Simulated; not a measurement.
# Geometry relaxation of TiPb (part 1 of 3)

The run: geometry relaxation of TiPb (Pnma, 8 atoms in the cell). Method and program: DFT PBEsol, scalar-relativistic, plane waves, PAW, no spin polarisation.

The structure was made by swapping elements on the sites of another compound; it need not be a known phase. It belongs to a series of runs on one base structure; here: Si -> Pb on all its sites, cell and atoms relaxed. Figures and captions count atoms from 1; the log counts them from 0 in places.

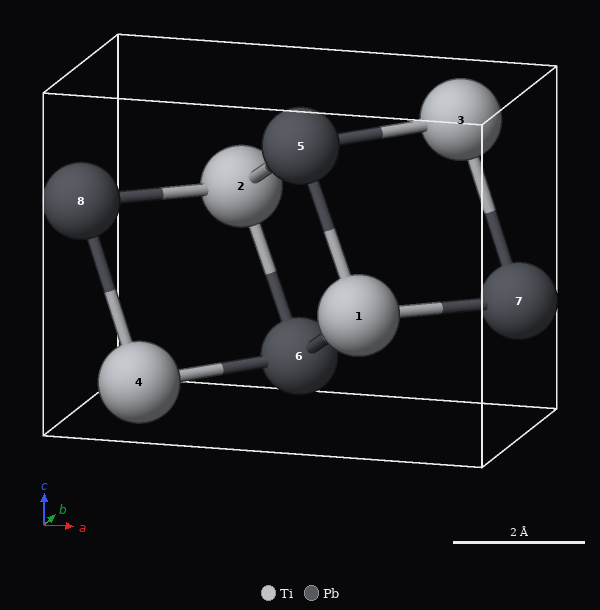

Fig. 1: The input geometry (ball-and-stick view of the cell of the calculation, seen slightly off an axis; atoms are numbered from 1 in the order of the input). An atom can appear more than once, as a periodic image.

**Input file**
```yaml
crystal:
  lattice:
    - [7.0087042428, 0.0, 0.0]
    - [0.0, 3.9351169114, 0.0]
    - [0.0, 0.0, 5.3922500279]
  atoms:
    - { symbol: Ti, position: [0.6761122806, 0.25, 0.3705866202] }
    - { symbol: Ti, position: [0.3238877194, 0.75, 0.6294133798] }
    - { symbol: Ti, position: [0.8238877194, 0.75, 0.8705866202] }
    - { symbol: Ti, position: [0.1761122806, 0.25, 0.1294133798] }
    - { symbol: Pb, position: [0.5441211306, 0.25, 0.8536272411] }
    - { symbol: Pb, position: [0.4558788694, 0.75, 0.1463727589] }
    - { symbol: Pb, position: [0.9558788694, 0.75, 0.3536272411] }
    - { symbol: Pb, position: [0.0441211306, 0.25, 0.6463727589] }
basis:
  ecutwfc: 420
kpoints:
  mp_grid: { grid: [4, 6, 4] }
hamiltonian:
  xc: pbesol
scf:
  occupations: { method: gaussian, width: 0.1 }
output:
  forces: true
  stress: true
  eigenvalues: true
relax:
  adjacent_minimum: "off"
  f_tol: 0.05
  max_steps: 60
  cell: { stress_tol: 0.5 }
```

Launch command:
```bash
dft run input.yaml --threads 2 --pin off --max-ram 5120MiB --backend cpu --events-out ev --progress --plain --runs-dir out
```

**Output**
```
Engine: dft, x86_64-unknown-linux-gnu
Pseudopotentials: kind: paw
Pseudopotential: Ti, paw, valence charge 12, recommended cutoff 420 eV (normal), Ti.paw
Pseudopotential: Pb, paw, valence charge 14, recommended cutoff 420 eV (normal), Pb.paw
Functional definition: PBEsol
  exchange = pbesol_x
  correlation = pbesol_c
Crystal: 8 atoms, lattice volume = 148.719 Å³
Basis set: ecut = 420 eV, 2913 PW (Γ), exchange–correlation on 96×54×80 points (8 copies of the dense FFT grid, shifted against one another)
Bands: 63, of which v1, the nominal top of the filled ones, is band 52 counted from 1 (51 counted from 0)
Symmetry: 8 space group operations
Space group: Pnma (ITA 62), of the structure as read, at distance tolerance 5.3e-5 Å
k-points: 36 of 96
Non-local potential: Ti, projectors of the file, l = 0: 3, l = 1: 2, l = 2: 3, l = 3: 1
Non-local potential: Pb, projectors of the file, l = 0: 2, l = 1: 2, l = 2: 2, l = 3: 2
PAW form: soft (Blöchl's): semilocal exchange-correlation on the pseudo side does not see the compensation charge
PAW frozen core: Ti, regenerated for the run's functional, and the local potential with it (the file was generated under x = pbe(κ = 0.804, μ = 0.2195149727645171), c = pbe(β = 0.06672455060314922))
PAW frozen core: Pb, regenerated for the run's functional, and the local potential with it (the file was generated under x = pbe(κ = 0.804, μ = 0.2195149727645171), c = pbe(β = 0.06672455060314922))
PAW one-centre angular grid: Ti, 590 points (default); XC on 64 Gauss nodes
PAW one-centre angular grid: Pb, 590 points (default); XC on 64 Gauss nodes
Initial density: superposition of atomic densities (neutral atoms: chi_scale 0, normalization atom), corrected by the library's trained network
Initial wavefunctions: pseudopotential atomic-orbital guess
Functional: x = pbesol(κ = 0.804, μ = 0.12345679012345678), c = pbesol(β = 0.046)
SCF iter   1: F=—  HF=-56911.243229 eV  |F-HF|=—  |Δ(HF+E_count)|=         —  Δρ=8.79e-3  dr2=1.02e-1  ethr=1.77e-3  ⟨swp⟩=7.1  Hψ=10319  notcnv=0
preconditioner: auto → Kerker (q_TF=auto, 2.570 Å⁻¹)  [metal: Δε(μ)=0.086 eV  Ē_g=12.922 eV  σ=0.100 eV  W_gap=0.41  n_scr=42 (ndim 8)  ℏωp=25.8 eV  f_vac=0.000  D(μ)=1.51/eV (n_scr^D=4)]
SCF iter   2: F=—  HF=-56911.220251 eV  |F-HF|=—  |Δ(HF+E_count)|=   2.30e-2  Δρ=3.12e-3  dr2=1.00e-2  ethr=9.84e-5  ⟨swp⟩=2.6  Hψ=3767  notcnv=0  defer=91
SCF iter   3: F=—  HF=-56911.218111 eV  |F-HF|=—  |Δ(HF+E_count)|=   2.14e-3  Δρ=9.52e-4  dr2=8.22e-4  ethr=9.61e-6  ⟨swp⟩=2.1  Hψ=3489  notcnv=0  defer=91
SCF iter   4: F=—  HF=-56911.218105 eV  |F-HF|=—  |Δ(HF+E_count)|=   5.85e-6  Δρ=2.27e-4  dr2=5.88e-5  ethr=7.90e-7  ⟨swp⟩=2.0  Hψ=3476  notcnv=0  defer=91
SCF iter   5: F=—  HF=-56911.218122 eV  |F-HF|=—  |Δ(HF+E_count)|=   1.73e-5  Δρ=4.74e-5  dr2=3.14e-6  ethr=5.65e-8  ⟨swp⟩=2.0  Hψ=2693  notcnv=0  defer=91
SCF iter   6: F=—  HF=-56911.218122 eV  |F-HF|=—  |Δ(HF+E_count)|=   2.49e-7  Δρ=1.78e-5  dr2=4.61e-7  ethr=3.01e-9  ⟨swp⟩=2.4  Hψ=3627  notcnv=0  defer=91
SCF iter   7: F=-56911.218122 eV  HF=-56911.218122 eV  |F-HF|=2.40e-9  |Δ(HF+E_count)|=   1.13e-7  Δρ=2.32e-6  dr2=7.55e-9  ethr=9.62e-11  ⟨swp⟩=13.3  Hψ=11604  notcnv=0
SCF 1 converged in 7 iterations: F = -56911.218122 eV  dr2 = 7.55e-9
  greatest PAW one-centre occupation: 0.999 electrons in one spin orbital (limit 2), on the Ti atom at site 3 (counted from 0), in its partial waves of l = 0
relax step   1: F+E_penalty+E_count = -56911.21812177 eV  Δ(F+E_penalty+E_count) = +0.000e0 eV  max|allowed force component| = 4.233e0 eV/Å  Δτ_max = 0.0000 Å  P = +21.334 GPa  Ω = 148.719 Å³  (7 SCF iters, dr2 threshold 1.00e-7 eV, accepted)
Crystal: 8 atoms, lattice volume = 164.832 Å³
Basis set: ecut = 420 eV, 3205 PW (Γ), exchange–correlation on 96×54×80 points (8 copies of the dense FFT grid, shifted against one another)
Initial density: handed on by an earlier stage of this run
Initial wavefunctions: those handed on with the density
iter 1 solved again at ethr=5.80e-4 eV; its pass at ethr=3.10e-3 eV (dr2=6.03e-1 eV) is discarded
SCF iter   1: F=—  HF=-56914.002935 eV  |F-HF|=—  |Δ(HF+E_count)|=         —  Δρ=1.79e-2  dr2=6.15e-1  ethr=5.80e-4  ⟨swp⟩=1.1  Hψ=13259  notcnv=0
preconditioner: auto → Kerker (q_TF=auto, 2.527 Å⁻¹)  [metal: Δε(μ)=0.043 eV  Ē_g=12.552 eV  σ=0.100 eV  W_gap=0.24  n_scr=42 (ndim 8)  ℏωp=24.5 eV  f_vac=0.000  D(μ)=3.03/eV (n_scr^D=16)]
SCF iter   2: F=—  HF=-56913.899827 eV  |F-HF|=—  |Δ(HF+E_count)|=   1.03e-1  Δρ=9.37e-3  dr2=1.54e-1  ethr=5.80e-4  ⟨swp⟩=2.4  Hψ=3055  notcnv=0  defer=1
SCF iter   3: F=—  HF=-56913.865441 eV  |F-HF|=—  |Δ(HF+E_count)|=   3.44e-2  Δρ=2.38e-3  dr2=1.50e-2  ethr=1.48e-4  ⟨swp⟩=2.4  Hψ=3496  notcnv=0  defer=1
SCF iter   4: F=—  HF=-56913.862148 eV  |F-HF|=—  |Δ(HF+E_count)|=   3.29e-3  Δρ=6.52e-4  dr2=7.63e-4  ethr=1.44e-5  ⟨swp⟩=2.4  Hψ=3293  notcnv=0  defer=1
SCF iter   5: F=—  HF=-56913.861898 eV  |F-HF|=—  |Δ(HF+E_count)|=   2.50e-4  Δρ=2.03e-4  dr2=1.12e-4  ethr=7.34e-7  ⟨swp⟩=2.9  Hψ=4386  notcnv=0  defer=1
SCF iter   6: F=—  HF=-56913.861872 eV  |F-HF|=—  |Δ(HF+E_count)|=   2.63e-5  Δρ=4.62e-5  dr2=4.79e-6  ethr=1.08e-7  ⟨swp⟩=2.0  Hψ=2845  notcnv=0  defer=1
SCF iter   7: F=-56913.861871 eV  HF=-56913.861871 eV  |F-HF|=1.40e-7  |Δ(HF+E_count)|=   8.99e-7  Δρ=1.43e-5  dr2=3.59e-7  ethr=7.69e-10  ⟨swp⟩=10.2  Hψ=11463  notcnv=0
SCF 2 converged in 7 iterations: F = -56913.861871 eV  dr2 = 3.59e-7
[... from here on the iterations of each SCF are left out, up to the last one ...]
relax step   2: F+E_penalty+E_count = -56913.86187052 eV  Δ(F+E_penalty+E_count) = -2.644e0 eV  max|allowed force component| = 7.728e-1 eV/Å  Δτ_max = 0.1834 Å  P = +3.811 GPa  Ω = 164.832 Å³  energy of the carried Pulay correction = -2.282e-3 eV  (7 SCF iters, dr2 threshold 8.00e-7 eV, accepted)
Crystal: 8 atoms, lattice volume = 166.775 Å³
Basis set: ecut = 420 eV, 3237 PW (Γ), exchange–correlation on 96×54×80 points (8 copies of the dense FFT grid, shifted against one another)
preconditioner: auto → Kerker (q_TF=auto, 2.522 Å⁻¹)  [metal: Δε(μ)=0.019 eV  Ē_g=12.189 eV  σ=0.100 eV  W_gap=0.11  n_scr=42 (ndim 8)  ℏωp=24.4 eV  f_vac=0.000  D(μ)=3.11/eV (n_scr^D=16)]
SCF 3 converged in 7 iterations: F = -56914.102383 eV  dr2 = 1.10e-7
relax step   3: F+E_penalty+E_count = -56914.10238335 eV  Δ(F+E_penalty+E_count) = -2.405e-1 eV  max|allowed force component| = 3.500e-1 eV/Å  Δτ_max = 0.0972 Å  P = +2.205 GPa  Ω = 166.775 Å³  energy of the carried Pulay correction = -2.542e-3 eV  (7 SCF iters, dr2 threshold 8.00e-7 eV, accepted)
Crystal: 8 atoms, lattice volume = 168.550 Å³
Basis set: ecut = 420 eV, 3299 PW (Γ), exchange–correlation on 96×54×80 points (8 copies of the dense FFT grid, shifted against one another)
preconditioner: auto → Kerker (q_TF=auto, 2.517 Å⁻¹)  [metal: Δε(μ)=0.067 eV  Ē_g=12.075 eV  σ=0.100 eV  W_gap=0.36  n_scr=42 (ndim 8)  ℏωp=24.3 eV  f_vac=0.000  D(μ)=3.04/eV (n_scr^D=16)]
SCF 4 converged in 7 iterations: F = -56914.259929 eV  dr2 = 2.50e-7
relax step   4: F+E_penalty+E_count = -56914.25992941 eV  Δ(F+E_penalty+E_count) = -1.575e-1 eV  max|allowed force component| = 1.707e-1 eV/Å  Δτ_max = 0.1258 Å  P = +0.692 GPa  Ω = 168.550 Å³  energy of the carried Pulay correction = -2.776e-3 eV  (7 SCF iters, dr2 threshold 8.00e-7 eV, accepted)
Crystal: 8 atoms, lattice volume = 169.048 Å³
Basis set: ecut = 420 eV, 3295 PW (Γ), exchange–correlation on 96×54×80 points (8 copies of the dense FFT grid, shifted against one another)
preconditioner: auto → Kerker (q_TF=auto, 2.516 Å⁻¹)  [metal: Δε(μ)=0.016 eV  Ē_g=12.000 eV  σ=0.100 eV  W_gap=0.09  n_scr=42 (ndim 8)  ℏωp=24.2 eV  f_vac=0.000  D(μ)=2.79/eV (n_scr^D=14)]
SCF 5 converged in 7 iterations: F = -56914.310087 eV  dr2 = 1.36e-7
relax step   5: F+E_penalty+E_count = -56914.31008659 eV  Δ(F+E_penalty+E_count) = -5.016e-2 eV  max|allowed force component| = 1.261e-1 eV/Å  Δτ_max = 0.1049 Å  P = +0.094 GPa  Ω = 169.048 Å³  energy of the carried Pulay correction = -2.841e-3 eV  (7 SCF iters, dr2 threshold 8.00e-7 eV, accepted)
Crystal: 8 atoms, lattice volume = 168.273 Å³
Basis set: ecut = 420 eV, 3273 PW (Γ), exchange–correlation on 96×54×80 points (8 copies of the dense FFT grid, shifted against one another)
preconditioner: auto → Kerker (q_TF=auto, 2.518 Å⁻¹)  [metal: Δε(μ)=0.016 eV  Ē_g=11.978 eV  σ=0.100 eV  W_gap=0.09  n_scr=42 (ndim 8)  ℏωp=24.3 eV  f_vac=0.000  D(μ)=4.08/eV (n_scr^D=28)]
SCF 6 converged in 7 iterations: F = -56914.339679 eV  dr2 = 5.49e-8
relax step   6: F+E_penalty+E_count = -56914.33967911 eV  Δ(F+E_penalty+E_count) = -2.959e-2 eV  max|allowed force component| = 4.217e-2 eV/Å  Δτ_max = 0.0843 Å  P = +0.283 GPa  Ω = 168.273 Å³  energy of the carried Pulay correction = -2.740e-3 eV  (7 SCF iters, dr2 threshold 8.00e-7 eV, accepted)
Crystal: 8 atoms, lattice volume = 167.245 Å³
Basis set: ecut = 420 eV, 3247 PW (Γ), exchange–correlation on 96×54×80 points (8 copies of the dense FFT grid, shifted against one another)
preconditioner: auto → Kerker (q_TF=auto, 2.521 Å⁻¹)  [metal: Δε(μ)=0.060 eV  Ē_g=11.903 eV  σ=0.100 eV  W_gap=0.32  n_scr=38 (ndim 8)  ℏωp=24.4 eV  f_vac=0.000  D(μ)=3.33/eV (n_scr^D=16)]
SCF 7 converged in 7 iterations: F = -56914.538763 eV  dr2 = 3.63e-7
relax step   7: F+E_penalty+E_count = -56914.53876346 eV  Δ(F+E_penalty+E_count) = -1.991e-1 eV  max|allowed force component| = 2.780e-1 eV/Å  Δτ_max = 0.1963 Å  P = -0.107 GPa  Ω = 167.245 Å³  energy of the carried Pulay correction = -2.604e-3 eV  (7 SCF iters, dr2 threshold 6.70e-7 eV, accepted)
Crystal: 8 atoms, lattice volume = 165.562 Å³
Basis set: ecut = 420 eV, 3203 PW (Γ), exchange–correlation on 96×54×80 points (8 copies of the dense FFT grid, shifted against one another)
preconditioner: auto → Kerker (q_TF=auto, 2.525 Å⁻¹)  [metal: Δε(μ)=0.020 eV  Ē_g=11.959 eV  σ=0.100 eV  W_gap=0.11  n_scr=40 (ndim 8)  ℏωp=24.5 eV  f_vac=0.000  D(μ)=4.37/eV (n_scr^D=32)]
SCF 8 converged in 7 iterations: F = -56914.826939 eV  dr2 = 1.96e-7
relax step   8: F+E_penalty+E_count = -56914.82693909 eV  Δ(F+E_penalty+E_count) = -2.882e-1 eV  max|allowed force component| = 2.878e-1 eV/Å  Δτ_max = 0.1524 Å  P = -0.195 GPa  Ω = 165.562 Å³  energy of the carried Pulay correction = -2.380e-3 eV  (7 SCF iters, dr2 threshold 8.00e-7 eV, accepted)
Crystal: 8 atoms, lattice volume = 165.711 Å³
preconditioner: auto → Kerker (q_TF=auto, 2.524 Å⁻¹)  [metal: Δε(μ)=0.025 eV  Ē_g=12.063 eV  σ=0.100 eV  W_gap=0.14  n_scr=48 (ndim 8)  ℏωp=24.5 eV  f_vac=0.000  D(μ)=4.56/eV (n_scr^D=36)]
SCF 9 converged in 6 iterations: F = -56914.885168 eV  dr2 = 2.85e-7
relax step   9: F+E_penalty+E_count = -56914.88516819 eV  Δ(F+E_penalty+E_count) = -5.823e-2 eV  max|allowed force component| = 1.377e-1 eV/Å  Δτ_max = 0.0256 Å  P = -0.532 GPa  Ω = 165.711 Å³  energy of the carried Pulay correction = -2.400e-3 eV  (6 SCF iters, dr2 threshold 8.00e-7 eV, accepted)
Crystal: 8 atoms, lattice volume = 163.709 Å³
Basis set: ecut = 420 eV, 3161 PW (Γ), exchange–correlation on 96×54×80 points (8 copies of the dense FFT grid, shifted against one another)
preconditioner: auto → Kerker (q_TF=auto, 2.530 Å⁻¹)  [metal: Δε(μ)=0.044 eV  Ē_g=12.017 eV  σ=0.100 eV  W_gap=0.23  n_scr=46 (ndim 8)  ℏωp=24.6 eV  f_vac=0.000  D(μ)=3.95/eV (n_scr^D=24)]
SCF 10 converged in 7 iterations: F = -56914.659275 eV  dr2 = 5.44e-8
relax step  10: F+E_penalty+E_count = -56914.65927480 eV  Δ(F+E_penalty+E_count) = +2.259e-1 eV  max|allowed force component| = 8.372e-1 eV/Å  Δτ_max = 0.1274 Å  P = +0.635 GPa  Ω = 163.709 Å³  energy of the carried Pulay correction = -2.131e-3 eV  (7 SCF iters, dr2 threshold 8.00e-7 eV, rejected (line search))
Crystal: 8 atoms, lattice volume = 165.507 Å³
Basis set: ecut = 420 eV, 3231 PW (Γ), exchange–correlation on 96×54×80 points (8 copies of the dense FFT grid, shifted against one another)
preconditioner: auto → Kerker (q_TF=auto, 2.525 Å⁻¹)  [metal: Δε(μ)=0.037 eV  Ē_g=12.104 eV  σ=0.100 eV  W_gap=0.20  n_scr=48 (ndim 8)  ℏωp=24.5 eV  f_vac=0.000  D(μ)=4.62/eV (n_scr^D=36)]
the search or the solves at the SCF's close seem to have found levels that the self-consistency loop had missed (the run counts 1). By its estimate they hold under 1e-12 electrons; where the run keeps them, the occupations were computed again with them
SCF 11 converged in 8 iterations: F = -56914.935777 eV  dr2 = 2.51e-9
relax step  11: F+E_penalty+E_count = -56914.93577664 eV  Δ(F+E_penalty+E_count) = -5.061e-2 eV  max|allowed force component| = 5.898e-2 eV/Å  Δτ_max = 0.0970 Å  P = -0.386 GPa  Ω = 165.507 Å³  energy of the carried Pulay correction = -2.373e-3 eV  (8 SCF iters, accepted)
```

The PBEsol cell relaxation behind this (8 atoms in its input) needed 2.1 min (wall time) on 2 threads of Intel Xeon Platinum 8488C (Sapphire Rapids), with a peak memory of 0.73 GiB. The host was shared with other jobs. The program was a development build.
